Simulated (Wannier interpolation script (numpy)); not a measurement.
# MnPt₃: a map of the Berry curvature

MnPt₃ in the cubic space group Pm3̄m, a = 3.900 Å. The curvature comes from a PBE run with spin–orbit coupling in the unnamed code, interpolated by Wannier functions on 4 × 4 × 4 k-points. The map shows the x component of the Berry curvature of the filled states on the plane through Γ at right angles to y, over one repeat of the reciprocal lattice. x, y and z run along the cube edges. The majority spins point along [1 1 0]; turning them round would reverse the colours.

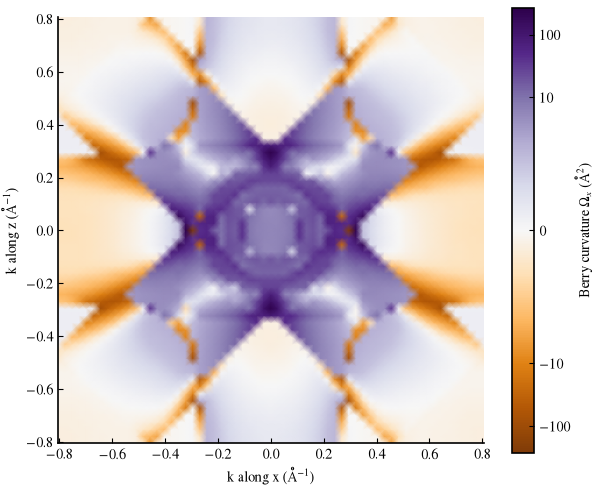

The curvature is very uneven: 5 % of the points hold half of its total size. Sampled on 61 × 61 points, the values run from −268 to 264 Å², and the colour scale is logarithmic away from zero. The points lie 0.027 Å⁻¹ apart; finer structure doesn't show, so thin lines can break up into dashes, and the extremes depend on the spacing. Large values arise where a filled and an empty band nearly touch. Sums over the zone, such as the Hall conductivity, therefore need dense meshes.

Values given without a source come from calculations.

Run time: 7.4 min on 8 threads of Arm Neoverse N1, shared host (Wannier interpolation script, sums over meshes up to 52×52×52, PBE, spin-orbit, MnPt3, 4 atoms, k-mesh 4×4×4, cutoff 1040 eV). The earlier runs whose files it reads are not counted.
